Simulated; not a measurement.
# CH₂Ge (triplet): PBE, BLYP, r2SCAN, B97M-V, PBE0, B3LYP over vertical spin and charge gaps, def2-QZVPP

How well do these functionals follow the top wave-function level for CH₂Ge (triplet) over vertical spin and charge gaps?

The runs use an electronic-structure code, Gaussian basis; def2-QZVPP, all electrons in the functionals.

The runs, in order: PBE, BLYP, r2SCAN, B97M-V, PBE0, B3LYP, at charge 0, triplet; charge 0, singlet; charge 0, quintet; charge 1, doublet; charge 1, quartet.

10 further runs of the same task are left out: 10 set aside as unsound or not needed.

### Step 1. What is computed

The geometry is a PBE0/def2-TZVP stationary point (not a proven minimum). No spin-orbit coupling is included. The filled d shell of Ge may be among the frozen orbitals whatever the setting's name suggests; the logs give the count.

4 atoms, charge 0, spin multiplicity 3.

Atoms are counted from 1 here; the program's logs count them from 0.

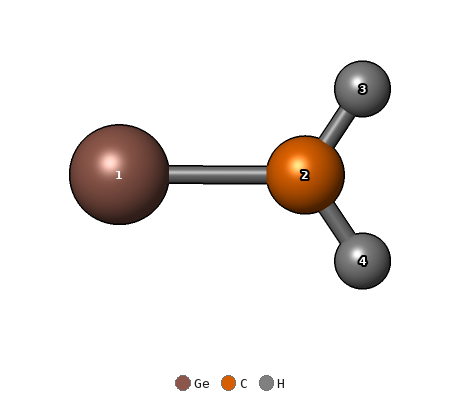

The geometry (germanium brown, carbon orange, hydrogen grey); atoms are numbered from 1 in the order of the file.

No dispersion term is added; B97M-V holds VV10 nonlocal correlation. B3LYP takes the VWN-RPA correlation.

The geometry shown and the zero of energy belong to the point charge 0, triplet. The yardstick, RCCSD(T), and other wave-function levels (R restricted, U unrestricted, valence and pair active spaces) come from earlier runs.

### Step 2. PBE, charge 0, triplet

The input, in.yaml:

```yaml
crystal:
  periodic: [false, false, false]
  atoms:
    - {symbol: Ge, position_ang: [0.000000, 0.000000, 0.330803]}
    - {symbol: C, position_ang: [0.000000, 0.000000, -1.626483]}
    - {symbol: H, position_ang: [0.000000, 0.908852, -2.229454]}
    - {symbol: H, position_ang: [0.000000, -0.908852, -2.229454]}
basis:
  gaussian: {orbitals: "def2-QZVPP.json"}
magnetization: {spin_polarized: true, initial_magnetization: 2}
hamiltonian: {xc: {name: PBE}}
output: {orbitals: {seedname: orbitals}}
```

Started as:

```bash
dft run in.yaml --threads 1 --pin off --events-out ev --progress --plain --max-ram 2393MiB
```

Log (excerpt; [...] marks lines left out):

```text
Functional definition: PBE
  name "PBE"
  cite "Perdew, Burke & Ernzerhof, Phys. Rev. Lett. 77, 3865 (1996) doi:10.1103/PhysRevLett.77.3865"
  parent pbe
[...]
800 factors; their error is unknown
[...]
mean field -57576.22618466 eV, -2115.8872857186 hartree, gradient 6.1e-5 eV, S^2 2.005496; 10 other end points of the search recorded, 0 dependent functions left out
reference -57576.22622175 eV, -2115.8872870814 hartree; 21, 19 occupied and 185, 187 virtual orbitals, 800 factors
Total energy: -57576.22622175 eV, -2115.8872870814 hartree
```

Run time: 44 s. Hardware: 1 thread of Arm Neoverse N1, shared host; peak memory 0.4 GiB.

From the report: ⟨S²⟩ of the determinant 2.005 (pure triplet: 2.00).

### Step 3. PBE, charge 0, singlet

in.yaml, as its differences from that of step 2:

```diff
@@ -9,3 +9,3 @@
   gaussian: {orbitals: "def2-QZVPP.json"}
-magnetization: {spin_polarized: true, initial_magnetization: 2}
+magnetization: {spin_polarized: true, initial_magnetization: 0}
 hamiltonian: {xc: {name: PBE}}
```

The command is unchanged.

Log (excerpt; [...] marks lines left out):

```text
Functional definition: PBE
  name "PBE"
  cite "Perdew, Burke & Ernzerhof, Phys. Rev. Lett. 77, 3865 (1996) doi:10.1103/PhysRevLett.77.3865"
  parent pbe
[...]
800 factors; their error is unknown
[...]
mean field -57577.37134717 eV, -2115.9293696646 hartree, gradient 2.3e-5 eV, S^2 0.000000; 8 other end points of the search recorded, 0 dependent functions left out
reference -57577.37138131 eV, -2115.9293709192 hartree; 20, 20 occupied and 186, 186 virtual orbitals, 800 factors
Total energy: -57577.37138131 eV, -2115.9293709192 hartree
```

Run time: 31 s. Hardware: 1 thread of Arm Neoverse N1, shared host; peak memory 0.38 GiB.

From the report: ⟨S²⟩ of the determinant 0.000 (pure singlet: 0.00).

From charge 0, triplet: -1.145 eV.

### Step 4. PBE, charge 0, quintet

in.yaml, as its differences from that of step 3:

```diff
@@ -9,3 +9,3 @@
   gaussian: {orbitals: "def2-QZVPP.json"}
-magnetization: {spin_polarized: true, initial_magnetization: 0}
+magnetization: {spin_polarized: true, initial_magnetization: 4}
 hamiltonian: {xc: {name: PBE}}
```

Launched as before.

Log (excerpt; [...] marks lines left out):

```text
Functional definition: PBE
  name "PBE"
  cite "Perdew, Burke & Ernzerhof, Phys. Rev. Lett. 77, 3865 (1996) doi:10.1103/PhysRevLett.77.3865"
  parent pbe
[...]
800 factors; their error is unknown
[...]
mean field -57573.29346606 eV, -2115.7795102976 hartree, gradient 3.1e-5 eV, S^2 6.004838; 0 other end points of the search recorded, 0 dependent functions left out
reference -57573.29350546 eV, -2115.7795117457 hartree; 22, 18 occupied and 184, 188 virtual orbitals, 800 factors
Total energy: -57573.29350546 eV, -2115.7795117457 hartree
```

Wall time 8.5 s (1 thread of Arm Neoverse N1, shared host).

From the report: ⟨S²⟩ of the determinant 6.005 (pure quintet: 6.00).

From charge 0, triplet: +2.933 eV.

### Step 5. PBE, charge 1, doublet

in.yaml, as its differences from that of step 4:

```diff
@@ -9,3 +9,4 @@
   gaussian: {orbitals: "def2-QZVPP.json"}
-magnetization: {spin_polarized: true, initial_magnetization: 4}
+total_charge: 1
+magnetization: {spin_polarized: true, initial_magnetization: 1}
 hamiltonian: {xc: {name: PBE}}
```

The command is unchanged.

Log (excerpt; [...] marks lines left out):

```text
Functional definition: PBE
  name "PBE"
  cite "Perdew, Burke & Ernzerhof, Phys. Rev. Lett. 77, 3865 (1996) doi:10.1103/PhysRevLett.77.3865"
  parent pbe
[...]
800 factors; their error is unknown
[...]
mean field -57569.20959223 eV, -2115.6294307028 hartree, gradient 2.0e-5 eV, S^2 0.753118; 2 other end points of the search recorded, 0 dependent functions left out
reference -57569.20963096 eV, -2115.6294321260 hartree; 20, 19 occupied and 186, 187 virtual orbitals, 800 factors
Total energy: -57569.20963096 eV, -2115.6294321260 hartree
```

Wall time 19 s (1 thread of Arm Neoverse N1, shared host); peak memory 0.36 GiB.

From the report: ⟨S²⟩ of the determinant 0.753 (pure doublet: 0.75).

From charge 0, triplet: +7.017 eV.

### Step 6. PBE, charge 1, quartet

in.yaml, as its differences from that of step 5:

```diff
@@ -10,3 +10,3 @@
 total_charge: 1
-magnetization: {spin_polarized: true, initial_magnetization: 1}
+magnetization: {spin_polarized: true, initial_magnetization: 3}
 hamiltonian: {xc: {name: PBE}}
```

Same command.

Log (excerpt; [...] marks lines left out):

```text
Functional definition: PBE
  name "PBE"
  cite "Perdew, Burke & Ernzerhof, Phys. Rev. Lett. 77, 3865 (1996) doi:10.1103/PhysRevLett.77.3865"
  parent pbe
[...]
800 factors; their error is unknown
[...]
mean field -57566.54413927 eV, -2115.5314771132 hartree, gradient 3.1e-5 eV, S^2 3.754161; 4 other end points of the search recorded, 0 dependent functions left out
reference -57566.54418254 eV, -2115.5314787033 hartree; 21, 18 occupied and 185, 188 virtual orbitals, 800 factors
Total energy: -57566.54418254 eV, -2115.5314787033 hartree
```

Wall time 20 s (1 thread of Arm Neoverse N1, shared host); peak memory 0.37 GiB.

From the report: ⟨S²⟩ of the determinant 3.754 (pure quartet: 3.75).

From charge 0, triplet: +9.682 eV.

### Step 7. BLYP, charge 0, triplet

in.yaml, as its differences from that of step 6:

```diff
@@ -9,5 +9,3 @@
   gaussian: {orbitals: "def2-QZVPP.json"}
-total_charge: 1
-magnetization: {spin_polarized: true, initial_magnetization: 3}
-hamiltonian: {xc: {name: PBE}}
-output: {orbitals: {seedname: orbitals}}
+magnetization: {spin_polarized: true, initial_magnetization: 2}
+hamiltonian: {xc: {name: BLYP}}
```

Launched as before.

Log (excerpt; [...] marks lines left out):

```text
Functional definition: BLYP
  name "BLYP"
  cite "Becke, Phys. Rev. A 38, 3098 (1988) doi:10.1103/PhysRevA.38.3098"
  cite "Lee, Yang & Parr, Phys. Rev. B 37, 785 (1988) doi:10.1103/PhysRevB.37.785"
[...]
800 factors; their error is unknown
[...]
mean field -57587.58323497 eV, -2116.3046496192 hartree, gradient 8.7e-5 eV, S^2 2.004092; 9 other end points of the search recorded, 0 dependent functions left out
reference -57587.58350565 eV, -2116.3046595664 hartree; 21, 19 occupied and 185, 187 virtual orbitals, 800 factors
Total energy: -57587.58350565 eV, -2116.3046595664 hartree
```

Wall time 44 s (1 thread of Arm Neoverse N1, shared host); peak memory 0.4 GiB.

From the report: ⟨S²⟩ of the determinant 2.004 (pure triplet: 2.00).

### Step 8. BLYP, charge 0, singlet

in.yaml, as its differences from that of step 7:

```diff
@@ -9,3 +9,3 @@
   gaussian: {orbitals: "def2-QZVPP.json"}
-magnetization: {spin_polarized: true, initial_magnetization: 2}
+magnetization: {spin_polarized: true, initial_magnetization: 0}
 hamiltonian: {xc: {name: BLYP}}
```

Launched as before.

Log (excerpt; [...] marks lines left out):

```text
Functional definition: BLYP
  name "BLYP"
  cite "Becke, Phys. Rev. A 38, 3098 (1988) doi:10.1103/PhysRevA.38.3098"
  cite "Lee, Yang & Parr, Phys. Rev. B 37, 785 (1988) doi:10.1103/PhysRevB.37.785"
[...]
800 factors; their error is unknown
[...]
mean field -57588.80104064 eV, -2116.3494031523 hartree, gradient 4.8e-6 eV, S^2 0.000000; 8 other end points of the search recorded, 0 dependent functions left out
reference -57588.80130956 eV, -2116.3494130348 hartree; 20, 20 occupied and 186, 186 virtual orbitals, 800 factors
Total energy: -57588.80130956 eV, -2116.3494130348 hartree
```

It took 31 s on 1 thread of Arm Neoverse N1, shared host; peak memory 0.38 GiB.

From the report: ⟨S²⟩ of the determinant 0.000 (pure singlet: 0.00).

From charge 0, triplet: -1.218 eV.

### Step 9. BLYP, charge 0, quintet

in.yaml, as its differences from that of step 8:

```diff
@@ -9,3 +9,3 @@
   gaussian: {orbitals: "def2-QZVPP.json"}
-magnetization: {spin_polarized: true, initial_magnetization: 0}
+magnetization: {spin_polarized: true, initial_magnetization: 4}
 hamiltonian: {xc: {name: BLYP}}
```

The command is unchanged.

Log (excerpt; [...] marks lines left out):

```text
Functional definition: BLYP
  name "BLYP"
  cite "Becke, Phys. Rev. A 38, 3098 (1988) doi:10.1103/PhysRevA.38.3098"
  cite "Lee, Yang & Parr, Phys. Rev. B 37, 785 (1988) doi:10.1103/PhysRevB.37.785"
[...]
800 factors; their error is unknown
[...]
mean field -57584.37519972 eV, -2116.1867564984 hartree, gradient 3.1e-5 eV, S^2 6.004161; 0 other end points of the search recorded, 0 dependent functions left out
reference -57584.37547107 eV, -2116.1867664701 hartree; 22, 18 occupied and 184, 188 virtual orbitals, 800 factors
Total energy: -57584.37547107 eV, -2116.1867664701 hartree
```

Wall time 9 s (1 thread of Arm Neoverse N1, shared host).

From the report: ⟨S²⟩ of the determinant 6.004 (pure quintet: 6.00).

From charge 0, triplet: +3.208 eV.

### Step 10. BLYP, charge 1, doublet

in.yaml, as its differences from that of step 9:

```diff
@@ -9,3 +9,4 @@
   gaussian: {orbitals: "def2-QZVPP.json"}
-magnetization: {spin_polarized: true, initial_magnetization: 4}
+total_charge: 1
+magnetization: {spin_polarized: true, initial_magnetization: 1}
 hamiltonian: {xc: {name: BLYP}}
```

The command is unchanged.

Log (excerpt; [...] marks lines left out):

```text
Functional definition: BLYP
  name "BLYP"
  cite "Becke, Phys. Rev. A 38, 3098 (1988) doi:10.1103/PhysRevA.38.3098"
  cite "Lee, Yang & Parr, Phys. Rev. B 37, 785 (1988) doi:10.1103/PhysRevB.37.785"
[...]
800 factors; their error is unknown
[...]
mean field -57580.74489729 eV, -2116.0533453448 hartree, gradient 4.5e-5 eV, S^2 0.752425; 2 other end points of the search recorded, 0 dependent functions left out
reference -57580.74517104 eV, -2116.0533554048 hartree; 20, 19 occupied and 186, 187 virtual orbitals, 800 factors
Total energy: -57580.74517104 eV, -2116.0533554048 hartree
```

Wall time 21 s (1 thread of Arm Neoverse N1, shared host); peak memory 0.37 GiB.

From the report: ⟨S²⟩ of the determinant 0.752 (pure doublet: 0.75).

From charge 0, triplet: +6.838 eV.

### Step 11. BLYP, charge 1, quartet

in.yaml, as its differences from that of step 10:

```diff
@@ -10,3 +10,3 @@
 total_charge: 1
-magnetization: {spin_polarized: true, initial_magnetization: 1}
+magnetization: {spin_polarized: true, initial_magnetization: 3}
 hamiltonian: {xc: {name: BLYP}}
```

Same command.

Log (excerpt; [...] marks lines left out):

```text
Functional definition: BLYP
  name "BLYP"
  cite "Becke, Phys. Rev. A 38, 3098 (1988) doi:10.1103/PhysRevA.38.3098"
  cite "Lee, Yang & Parr, Phys. Rev. B 37, 785 (1988) doi:10.1103/PhysRevB.37.785"
[...]
800 factors; their error is unknown
[...]
mean field -57577.90521915 eV, -2115.9489890978 hartree, gradient 4.0e-5 eV, S^2 3.753620; 3 other end points of the search recorded, 0 dependent functions left out
reference -57577.90549407 eV, -2115.9489992010 hartree; 21, 18 occupied and 185, 188 virtual orbitals, 800 factors
Total energy: -57577.90549407 eV, -2115.9489992010 hartree
```

It took 22 s on 1 thread of Arm Neoverse N1, shared host; peak memory 0.37 GiB.

From the report: ⟨S²⟩ of the determinant 3.754 (pure quartet: 3.75).

From charge 0, triplet: +9.678 eV.

### Step 12. r2SCAN, charge 0, triplet

in.yaml, as its differences from that of step 11:

```diff
@@ -9,4 +9,3 @@
   gaussian: {orbitals: "def2-QZVPP.json"}
-total_charge: 1
-magnetization: {spin_polarized: true, initial_magnetization: 3}
-hamiltonian: {xc: {name: BLYP}}
+magnetization: {spin_polarized: true, initial_magnetization: 2}
+hamiltonian: {xc: {name: r2SCAN}}
```

Same command.

Log (excerpt; [...] marks lines left out):

```text
Functional definition: r2SCAN
  name "r2SCAN"
  cite "Furness, Kaplan, Ning, Perdew & Sun, J. Phys. Chem. Lett. 11, 8208 (2020) doi:10.1021/acs.jpclett.0c02405"
  cite "Furness, Kaplan, Ning, Perdew & Sun, J. Phys. Chem. Lett. 11, 9248 (2020) doi:10.1021/acs.jpclett.0c03077"
  parent r2scan
[...]
800 factors; their error is unknown
[...]
mean field -57585.29026292 eV, -2116.2203844508 hartree, gradient 5.1e-5 eV, S^2 2.012347; 6 other end points of the search recorded, 0 dependent functions left out
reference -57585.29027806 eV, -2116.2203850072 hartree; 21, 19 occupied and 185, 187 virtual orbitals, 800 factors
Total energy: -57585.29027806 eV, -2116.2203850072 hartree
```

Wall time 70 s (1 thread of Arm Neoverse N1, shared host); peak memory 0.42 GiB.

From the report: ⟨S²⟩ of the determinant 2.012 (pure triplet: 2.00).

### Step 13. r2SCAN, charge 0, singlet

in.yaml, as its differences from that of step 12:

```diff
@@ -9,3 +9,3 @@
   gaussian: {orbitals: "def2-QZVPP.json"}
-magnetization: {spin_polarized: true, initial_magnetization: 2}
+magnetization: {spin_polarized: true, initial_magnetization: 0}
 hamiltonian: {xc: {name: r2SCAN}}
```

Same command.

Log (excerpt; [...] marks lines left out):

```text
Functional definition: r2SCAN
  name "r2SCAN"
  cite "Furness, Kaplan, Ning, Perdew & Sun, J. Phys. Chem. Lett. 11, 8208 (2020) doi:10.1021/acs.jpclett.0c02405"
  cite "Furness, Kaplan, Ning, Perdew & Sun, J. Phys. Chem. Lett. 11, 9248 (2020) doi:10.1021/acs.jpclett.0c03077"
  parent r2scan
[...]
800 factors; their error is unknown
[...]
mean field -57586.15420511 eV, -2116.2521337407 hartree, gradient 9.2e-6 eV, S^2 0.000000; 6 other end points of the search recorded, 0 dependent functions left out
reference -57586.15421947 eV, -2116.2521342684 hartree; 20, 20 occupied and 186, 186 virtual orbitals, 800 factors
Total energy: -57586.15421947 eV, -2116.2521342684 hartree
```

Run time: 75 s. Hardware: 1 thread of Arm Neoverse N1, shared host; peak memory 0.47 GiB.

From the report: ⟨S²⟩ of the determinant 0.000 (pure singlet: 0.00).

From charge 0, triplet: -0.864 eV.

### Step 14. r2SCAN, charge 0, quintet

in.yaml, as its differences from that of step 13:

```diff
@@ -9,3 +9,3 @@
   gaussian: {orbitals: "def2-QZVPP.json"}
-magnetization: {spin_polarized: true, initial_magnetization: 0}
+magnetization: {spin_polarized: true, initial_magnetization: 4}
 hamiltonian: {xc: {name: r2SCAN}}
```

Same command.

Log (excerpt; [...] marks lines left out):

```text
Functional definition: r2SCAN
  name "r2SCAN"
  cite "Furness, Kaplan, Ning, Perdew & Sun, J. Phys. Chem. Lett. 11, 8208 (2020) doi:10.1021/acs.jpclett.0c02405"
  cite "Furness, Kaplan, Ning, Perdew & Sun, J. Phys. Chem. Lett. 11, 9248 (2020) doi:10.1021/acs.jpclett.0c03077"
  parent r2scan
[...]
800 factors; their error is unknown
[...]
mean field -57582.61033198 eV, -2116.1218988051 hartree, gradient 3.1e-5 eV, S^2 6.009792; 0 other end points of the search recorded, 0 dependent functions left out
reference -57582.61034701 eV, -2116.1218993574 hartree; 22, 18 occupied and 184, 188 virtual orbitals, 800 factors
Total energy: -57582.61034701 eV, -2116.1218993574 hartree
```

It took 19 s on 1 thread of Arm Neoverse N1, shared host; peak memory 0.26 GiB.

From the report: ⟨S²⟩ of the determinant 6.010 (pure quintet: 6.00).

From charge 0, triplet: +2.680 eV.

### Step 15. r2SCAN, charge 1, doublet

in.yaml, as its differences from that of step 14:

```diff
@@ -9,3 +9,4 @@
   gaussian: {orbitals: "def2-QZVPP.json"}
-magnetization: {spin_polarized: true, initial_magnetization: 4}
+total_charge: 1
+magnetization: {spin_polarized: true, initial_magnetization: 1}
 hamiltonian: {xc: {name: r2SCAN}}
```

Launched as before.

Log (excerpt; [...] marks lines left out):

```text
Functional definition: r2SCAN
  name "r2SCAN"
  cite "Furness, Kaplan, Ning, Perdew & Sun, J. Phys. Chem. Lett. 11, 8208 (2020) doi:10.1021/acs.jpclett.0c02405"
  cite "Furness, Kaplan, Ning, Perdew & Sun, J. Phys. Chem. Lett. 11, 9248 (2020) doi:10.1021/acs.jpclett.0c03077"
  parent r2scan
[...]
800 factors; their error is unknown
[...]
mean field -57578.09861311 eV, -2115.9560961946 hartree, gradient 4.7e-5 eV, S^2 0.756080; 2 other end points of the search recorded, 0 dependent functions left out
reference -57578.09862816 eV, -2115.9560967480 hartree; 20, 19 occupied and 186, 187 virtual orbitals, 800 factors
Total energy: -57578.09862816 eV, -2115.9560967480 hartree
```

Run time: 70 s. Hardware: 1 thread of Arm Neoverse N1, shared host; peak memory 0.46 GiB.

From the report: ⟨S²⟩ of the determinant 0.756 (pure doublet: 0.75).

From charge 0, triplet: +7.192 eV.

### Step 16. r2SCAN, charge 1, quartet

in.yaml, as its differences from that of step 15:

```diff
@@ -10,3 +10,3 @@
 total_charge: 1
-magnetization: {spin_polarized: true, initial_magnetization: 1}
+magnetization: {spin_polarized: true, initial_magnetization: 3}
 hamiltonian: {xc: {name: r2SCAN}}
```

Launched as before.

Log (excerpt; [...] marks lines left out):

```text
Functional definition: r2SCAN
  name "r2SCAN"
  cite "Furness, Kaplan, Ning, Perdew & Sun, J. Phys. Chem. Lett. 11, 8208 (2020) doi:10.1021/acs.jpclett.0c02405"
  cite "Furness, Kaplan, Ning, Perdew & Sun, J. Phys. Chem. Lett. 11, 9248 (2020) doi:10.1021/acs.jpclett.0c03077"
  parent r2scan
[...]
800 factors; their error is unknown
[...]
mean field -57575.61790325 eV, -2115.8649317890 hartree, gradient 7.2e-6 eV, S^2 3.759219; 4 other end points of the search recorded, 0 dependent functions left out
reference -57575.61791965 eV, -2115.8649323915 hartree; 21, 18 occupied and 185, 188 virtual orbitals, 800 factors
Total energy: -57575.61791965 eV, -2115.8649323915 hartree
```

Run time: 48 s. Hardware: 1 thread of Arm Neoverse N1, shared host; peak memory 0.42 GiB.

From the report: ⟨S²⟩ of the determinant 3.759 (pure quartet: 3.75).

From charge 0, triplet: +9.672 eV.

### Step 17. B97M-V, charge 0, triplet

in.yaml, as its differences from that of step 16:

```diff
@@ -9,4 +9,3 @@
   gaussian: {orbitals: "def2-QZVPP.json"}
-total_charge: 1
-magnetization: {spin_polarized: true, initial_magnetization: 3}
-hamiltonian: {xc: {name: r2SCAN}}
+magnetization: {spin_polarized: true, initial_magnetization: 2}
+hamiltonian: {xc: {name: B97M-V}}
```

Same command.

Log (excerpt; [...] marks lines left out):

```text
Functional definition: B97M-V
  name "B97M-V"
  cite "Mardirossian & Head-Gordon, J. Chem. Phys. 142, 074111 (2015) doi:10.1063/1.4907719"
  cite "Becke, J. Chem. Phys. 107, 8554 (1997) doi:10.1063/1.475007"
  cite "Vydrov & Van Voorhis, J. Chem. Phys. 133, 244103 (2010) doi:10.1063/1.3521275"
  # Of w^i u^j: cxij and so on, Table III.
[...]
  gx(w, u) = cx00 + cx01*u + cx02*u^2 + (cx10 + cx11*u)*w
[...]
  gos(w, u) = cos00 + cos01*u + cos03*u^3 + cos10*w + cos32*w^3*u^2
[...]
      + integral(e_c_pw_mod_opposite_spin*gos(b97_w_opposite, b97_u_opposite)) + vv10(b, c)
800 factors; their error is unknown
[...]
mean field -57575.48596526 eV, -2115.8600831573 hartree, gradient 5.3e-5 eV, S^2 2.008691; 7 other end points of the search recorded, 0 dependent functions left out
reference -57575.48601953 eV, -2115.8600851515 hartree; 21, 19 occupied and 185, 187 virtual orbitals, 800 factors
Total energy: -57575.48601953 eV, -2115.8600851515 hartree
```

Wall time 2.3 min (1 thread of Arm Neoverse N1, shared host); peak memory 0.5 GiB.

From the report: ⟨S²⟩ of the determinant 2.009 (pure triplet: 2.00).

### Step 18. B97M-V, charge 0, singlet

in.yaml, as its differences from that of step 17:

```diff
@@ -9,3 +9,3 @@
   gaussian: {orbitals: "def2-QZVPP.json"}
-magnetization: {spin_polarized: true, initial_magnetization: 2}
+magnetization: {spin_polarized: true, initial_magnetization: 0}
 hamiltonian: {xc: {name: B97M-V}}
```

Launched as before.

Log (excerpt; [...] marks lines left out):

```text
Functional definition: B97M-V
  name "B97M-V"
  cite "Mardirossian & Head-Gordon, J. Chem. Phys. 142, 074111 (2015) doi:10.1063/1.4907719"
  cite "Becke, J. Chem. Phys. 107, 8554 (1997) doi:10.1063/1.475007"
  cite "Vydrov & Van Voorhis, J. Chem. Phys. 133, 244103 (2010) doi:10.1063/1.3521275"
  # Of w^i u^j: cxij and so on, Table III.
[...]
  gx(w, u) = cx00 + cx01*u + cx02*u^2 + (cx10 + cx11*u)*w
[...]
  gos(w, u) = cos00 + cos01*u + cos03*u^3 + cos10*w + cos32*w^3*u^2
[...]
      + integral(e_c_pw_mod_opposite_spin*gos(b97_w_opposite, b97_u_opposite)) + vv10(b, c)
800 factors; their error is unknown
[...]
mean field -57576.48419805 eV, -2115.8967675356 hartree, gradient 2.1e-5 eV, S^2 0.000000; 5 other end points of the search recorded, 0 dependent functions left out
reference -57576.48424802 eV, -2115.8967693719 hartree; 20, 20 occupied and 186, 186 virtual orbitals, 800 factors
Total energy: -57576.48424802 eV, -2115.8967693719 hartree
```

It took 2.1 min on 1 thread of Arm Neoverse N1, shared host; peak memory 0.54 GiB.

From the report: ⟨S²⟩ of the determinant 0.000 (pure singlet: 0.00).

From charge 0, triplet: -0.998 eV.

(Part 1 of 2 ends here.)
